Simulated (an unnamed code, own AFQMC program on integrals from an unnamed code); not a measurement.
**OsO3 (singlet): quantum Monte Carlo beside coupled cluster as a fragment species, def2-TZVP**

Aim: compute OsO3 (singlet) with auxiliary-field quantum Monte Carlo on the same integrals as coupled cluster, and set the energies side by side.

Method: def2-TZVP, frozen cores; program: unnamed code, Gaussian basis, and an in-house AFQMC program on its integrals; all values are calculated.

To be run: CCSD(T) on RHF; PBE (unrestricted); CCSD(T) on RHF; CCSD(T) on RHF; r2SCAN (unrestricted); PBE0 (unrestricted); B3LYP (unrestricted); wB97M-V (unrestricted); B2PLYP (unrestricted); Phaseless AFQMC, CISD trial on RHF; UHF; CCSD(T) on UHF.

13 further runs of the same task are left out: 4 that didn't finish, 9 set aside as unsound or not needed.

### 1 The system

The geometry is a PBE0/def2-SVP stationary point (not a proven minimum). No spin-orbit coupling is included. Elements past krypton take def2 core potentials.

4 atoms, charge 0, spin multiplicity 1.

Atoms are counted from 1 here; the program's logs count them from 0.

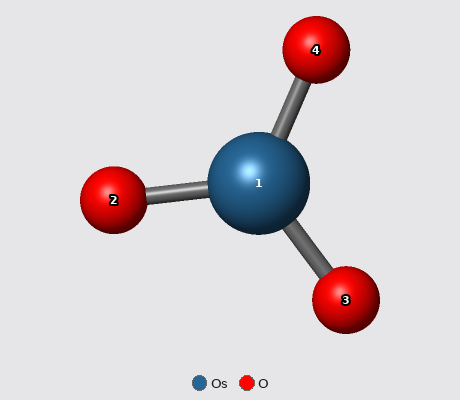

The structure; osmium blue, oxygen red; atoms are numbered from 1 in the order of the file.

### 2 CCSD(T) on RHF

The input, in.yaml:

```yaml
crystal:
  periodic: [false, false, false]
  atoms:
    - {symbol: Os, position_ang: [0.213565, 0.032348, -0.342392]}
    - {symbol: O, position_ang: [1.414230, -0.953783, 0.313210]}
    - {symbol: O, position_ang: [-1.063639, -0.653510, -1.203908]}
    - {symbol: O, position_ang: [0.290235, 1.704375, -0.136721]}
basis:
  gaussian: {orbitals: def2-TZVP}
magnetization: {spin_polarized: false}
correlation: {method: ccsd_t, electrons: outside_noble_gas, hamiltonian_folder: ham}
```

On the command line:

```
> dft run in.yaml --threads 1 --pin off --events-out ev --progress --plain --max-ram 16896MiB --backend cuda --devices 0, --max-vram 18GiB
```

Standard output, shortened:

```text
Functional definition: HF
  name "HF"
  cite "Fock, Z. Phys. 61, 126 (1930) doi:10.1007/BF01340294"
  parent pbe
[...]
1006 factors; integrals over basis functions are off by at most 8.2e-4 eV
[...]
mean field -8556.65366748 eV, -314.4512223716 hartree, gradient 2.0e-6 eV, S^2 0.000000; 0 other end points of the search recorded, 0 dependent functions left out; unrestricted orbitals would lower it
7 core orbitals not correlated: weight in the atoms' cores, before any rotation towards them, 0.991 or more for the frozen orbitals, at most 0.006 for the correlated occupied ones
reference -8556.65366748 eV, -314.4512223716 hartree; 13, 13 occupied and 113, 113 virtual orbitals, 1006 factors
second order -30.43494975 eV of doubles, -0.00000000 eV of singles
cycle   1  -24.76335395 eV  change     5.7e0 eV  update   3.4e-1
[...]
cycle  11  -27.51705414 eV  change    1.7e-5 eV  update   1.3e-5
perturbative correction -2.00483246 eV, -0.0736762341 hartree
Total energy: -8586.17555408 eV, -315.5361316937 hartree
```

It took 2.4 s on 1 × NVIDIA H100 80GB HBM3 with 1 thread of AMD EPYC 7R13 (Zen 3), shared host; peak host memory 6.3 GiB.

From the report: correlation -29.5219 eV; T1 0.030; largest double amplitude 0.08.

This run also writes the integrals to the folder ham.

### 3 PBE (unrestricted)

in.yaml: that of step 2 with these lines changed.

```diff
@@ -9,3 +9,4 @@
   gaussian: {orbitals: def2-TZVP}
-magnetization: {spin_polarized: false}
-correlation: {method: ccsd_t, electrons: outside_noble_gas, hamiltonian_folder: ham}
+magnetization: {spin_polarized: true, initial_magnetization: 0}
+hamiltonian: {xc: {name: PBE}}
+output: {orbitals: {seedname: orbitals}}
```

On the command line:

```
> dft run in.yaml --threads 1 --pin off --events-out ev --progress --plain --max-ram 5632MiB --backend cpu
```

Standard output:

```text
Functional definition: PBE
  name "PBE"
  cite "Perdew, Burke & Ernzerhof, Phys. Rev. Lett. 77, 3865 (1996) doi:10.1103/PhysRevLett.77.3865"
  parent pbe
  parameter kappa = 0.804
  parameter beta = 0.06672455060314922
  exchange = pbe_x(kappa = kappa, mu = beta*pi^2/3)
  correlation = pbe_c(beta = beta)
805 factors; their error is unknown
mean field evaluation 1: about -8585.2417 eV, gradient 8.5e1 eV
mean field evaluation 2: about -8380.8883 eV, gradient 2.4e2 eV
mean field evaluation 4: about -8607.2744 eV, gradient 1.7e1 eV
mean field evaluation 8: about -8608.3331 eV, gradient 7.3e-2 eV
mean field evaluation 16: about -8608.3285 eV, gradient 4.5e-5 eV
mean field -8608.32845015 eV, -316.3502356084 hartree, gradient 4.5e-5 eV, S^2 0.000000; 0 other end points of the search recorded, 0 dependent functions left out
reference -8608.32849087 eV, -316.3502371049 hartree; 20, 20 occupied and 113, 113 virtual orbitals, 805 factors
Total energy: -8608.32849087 eV, -316.3502371049 hartree
```

It took 2.9 s on 1 thread of AMD EPYC 7R13 (Zen 3), shared host; peak memory 6.3 GiB.

From the report: ⟨S²⟩ of the determinant 0.000 (pure singlet: 0.00).

### 4 CCSD(T) on RHF

in.yaml: that of step 3 with these lines changed.

```diff
@@ -8,5 +8,4 @@
 basis:
-  gaussian: {orbitals: def2-TZVP}
-magnetization: {spin_polarized: true, initial_magnetization: 0}
-hamiltonian: {xc: {name: PBE}}
-output: {orbitals: {seedname: orbitals}}
+  gaussian: {orbitals: def2-TZVPP}
+magnetization: {spin_polarized: false}
+correlation: {method: ccsd_t, electrons: outside_noble_gas}
```

On the command line:

```
> dft run in.yaml --threads 1 --pin off --events-out ev --progress --plain --max-ram 16896MiB --backend cuda --devices 0, --max-vram 18GiB
```

Standard output, shortened:

```text
Functional definition: HF
  name "HF"
  cite "Fock, Z. Phys. 61, 126 (1930) doi:10.1007/BF01340294"
  parent pbe
[...]
1005 factors; integrals over basis functions are off by at most 6.2e-4 eV
[...]
mean field -8556.98064191 eV, -314.4632384604 hartree, gradient 2.5e-6 eV, S^2 0.000000; 0 other end points of the search recorded, 0 dependent functions left out; unrestricted orbitals would lower it
7 core orbitals not correlated: weight in the atoms' cores, before any rotation towards them, 0.991 or more for the frozen orbitals, at most 0.006 for the correlated occupied ones
reference -8556.98064191 eV, -314.4632384604 hartree; 13, 13 occupied and 129, 129 virtual orbitals, 1005 factors
second order -31.25383145 eV of doubles, -0.00000000 eV of singles
cycle   1  -25.40162348 eV  change     5.9e0 eV  update   3.5e-1
[...]
cycle  11  -28.25831742 eV  change    1.3e-5 eV  update   1.4e-5
perturbative correction -2.12636029 eV, -0.0781422992 hartree
Total energy: -8587.36531962 eV, -315.5798547708 hartree
```

Wall time 2.4 s (1 × NVIDIA H100 80GB HBM3 with 1 thread of AMD EPYC 7R13 (Zen 3), shared host); peak host memory 6.3 GiB.

From the report: correlation -30.3847 eV; T1 0.031; largest double amplitude 0.08.

### 5 CCSD(T) on RHF

in.yaml: that of step 4 with these lines changed.

```diff
@@ -8,3 +8,3 @@
 basis:
-  gaussian: {orbitals: def2-TZVPP}
+  gaussian: {orbitals: "def2-QZVPP.json"}
 magnetization: {spin_polarized: false}
```

Same command.

Standard output, shortened:

```text
Functional definition: HF
  name "HF"
  cite "Fock, Z. Phys. 61, 126 (1930) doi:10.1007/BF01340294"
  parent pbe
[...]
1697 factors; integrals over basis functions are off by at most 8.4e-4 eV
[...]
mean field -8557.33694518 eV, -314.4763323642 hartree, gradient 1.5e-6 eV, S^2 0.000000; 0 other end points of the search recorded, 0 dependent functions left out; unrestricted orbitals would lower it
7 core orbitals not correlated: weight in the atoms' cores, before any rotation towards them, 0.991 or more for the frozen orbitals, at most 0.006 for the correlated occupied ones
reference -8557.33694518 eV, -314.4763323642 hartree; 13, 13 occupied and 239, 239 virtual orbitals, 1697 factors
second order -33.16250898 eV of doubles, -0.00000000 eV of singles
cycle   1  -26.99162916 eV  change     6.2e0 eV  update   3.5e-1
[...]
cycle  11  -29.89483268 eV  change    1.5e-5 eV  update   1.4e-5
perturbative correction -2.29725091 eV, -0.0844224137 hartree
Total energy: -8589.52902877 eV, -315.6593696154 hartree
```

Wall time 4 s (1 × NVIDIA H100 80GB HBM3 with 1 thread of AMD EPYC 7R13 (Zen 3), shared host); peak host memory 6.3 GiB.

From the report: correlation -32.1921 eV; T1 0.030; largest double amplitude 0.07.

### 6 r2SCAN (unrestricted)

in.yaml: that of step 5 with these lines changed.

```diff
@@ -8,4 +8,4 @@
 basis:
-  gaussian: {orbitals: "def2-QZVPP.json"}
-magnetization: {spin_polarized: false}
-correlation: {method: ccsd_t, electrons: outside_noble_gas}
+  gaussian: {orbitals: def2-TZVP}
+magnetization: {spin_polarized: true, initial_magnetization: 0}
+hamiltonian: {xc: {name: r2SCAN}}
```

On the command line:

```
> dft run in.yaml --threads 1 --pin off --events-out ev --progress --plain --max-ram 5632MiB --backend cpu
```

Standard output:

```text
Functional definition: r2SCAN
  name "r2SCAN"
  cite "Furness, Kaplan, Ning, Perdew & Sun, J. Phys. Chem. Lett. 11, 8208 (2020) doi:10.1021/acs.jpclett.0c02405"
  cite "Furness, Kaplan, Ning, Perdew & Sun, J. Phys. Chem. Lett. 11, 9248 (2020) doi:10.1021/acs.jpclett.0c03077"
  parent r2scan
  parameter k0 = 0.174
  parameter k1 = 0.065
  parameter a1 = 4.9479
  exchange = r2scan_x(k0 = k0, k1 = k1, a1 = a1)
  correlation = r2scan_c
805 factors; their error is unknown
mean field evaluation 1: about -8590.2932 eV, gradient 8.0e1 eV
mean field evaluation 2: about -8415.8686 eV, gradient 2.2e2 eV
mean field evaluation 4: about -8610.4112 eV, gradient 1.2e1 eV
mean field evaluation 8: about -8610.9626 eV, gradient 4.0e-2 eV
mean field evaluation 16: about -8610.9618 eV, gradient 2.5e-5 eV
mean field -8610.96179145 eV, -316.4470091161 hartree, gradient 2.5e-5 eV, S^2 0.000000; 0 other end points of the search recorded, 0 dependent functions left out
reference -8610.96180608 eV, -316.4470096539 hartree; 20, 20 occupied and 113, 113 virtual orbitals, 805 factors
Total energy: -8610.96180608 eV, -316.4470096539 hartree
```

Wall time 7 s (1 thread of AMD EPYC 7R13 (Zen 3), shared host); peak memory 6.3 GiB.

From the report: ⟨S²⟩ of the determinant 0.000 (pure singlet: 0.00).

### 7 PBE0 (unrestricted)

in.yaml: that of step 6 with these lines changed.

```diff
@@ -10,2 +10,3 @@
 magnetization: {spin_polarized: true, initial_magnetization: 0}
-hamiltonian: {xc: {name: r2SCAN}}
+hamiltonian: {xc: {name: PBE0}}
+output: {orbitals: {seedname: orbitals}}
```

Same command.

Standard output:

```text
Functional definition: PBE0
  name "PBE0"
  cite "Adamo & Barone, J. Chem. Phys. 110, 6158 (1999) doi:10.1063/1.478522"
  cite "Perdew, Burke & Ernzerhof, Phys. Rev. Lett. 77, 3865 (1996) doi:10.1103/PhysRevLett.77.3865"
  parent pbe
  parameter a = 0.25
  parameter kappa = 0.804
  parameter beta = 0.06672455060314922
  exchange = (1 - a)*pbe_x(kappa = kappa, mu = beta*pi^2/3) + a*exact_x
  correlation = pbe_c(beta = beta)
871 factors; their error is unknown
mean field evaluation 1: about -8587.2936 eV, gradient 7.4e1 eV
mean field evaluation 2: about -8463.8965 eV, gradient 2.0e2 eV
mean field evaluation 4: about -8604.8375 eV, gradient 6.5e0 eV
mean field evaluation 8: about -8604.9915 eV, gradient 2.0e-1 eV
mean field evaluation 16: about -8605.0248 eV, gradient 1.0e-4 eV
mean field -8605.02476325 eV, -316.2288273540 hartree, gradient 9.7e-6 eV, S^2 0.000000; 1 other end points of the search recorded, 0 dependent functions left out
reference -8605.02479256 eV, -316.2288284312 hartree; 20, 20 occupied and 113, 113 virtual orbitals, 871 factors
Total energy: -8605.02479256 eV, -316.2288284312 hartree
```

It took 4.7 s on 1 thread of AMD EPYC 7R13 (Zen 3), shared host; peak memory 6.3 GiB.

From the report: ⟨S²⟩ of the determinant 0.000 (pure singlet: 0.00).

### 8 B3LYP (unrestricted)

in.yaml: that of step 7 with these lines changed.

```diff
@@ -10,3 +10,2 @@
 magnetization: {spin_polarized: true, initial_magnetization: 0}
-hamiltonian: {xc: {name: PBE0}}
-output: {orbitals: {seedname: orbitals}}
+hamiltonian: {xc: {name: B3LYP}}
```

Launched as before.

Standard output, shortened:

```text
Functional definition: B3LYP
  name "B3LYP"
  cite "Stephens, Devlin, Chabalowski & Frisch, J. Phys. Chem. 98, 11623 (1994) doi:10.1021/j100096a001"
  cite "Becke, Phys. Rev. A 38, 3098 (1988) doi:10.1103/PhysRevA.38.3098"
  cite "Lee, Yang & Parr, Phys. Rev. B 37, 785 (1988) doi:10.1103/PhysRevB.37.785"
  cite "Vosko, Wilk & Nusair, Can. J. Phys. 58, 1200 (1980) doi:10.1139/p80-159"
[...]
852 factors; their error is unknown
[...]
mean field -8612.76862685 eV, -316.5134090924 hartree, gradient 8.3e-6 eV, S^2 0.000000; 0 other end points of the search recorded, 0 dependent functions left out
reference -8612.76884736 eV, -316.5134171960 hartree; 20, 20 occupied and 113, 113 virtual orbitals, 852 factors
Total energy: -8612.76884736 eV, -316.5134171960 hartree
```

Run time: 4.2 s. Hardware: 1 thread of AMD EPYC 7R13 (Zen 3), shared host; peak memory 6.3 GiB.

From the report: ⟨S²⟩ of the determinant 0.000 (pure singlet: 0.00).

(Continued in part 2 of 2.)
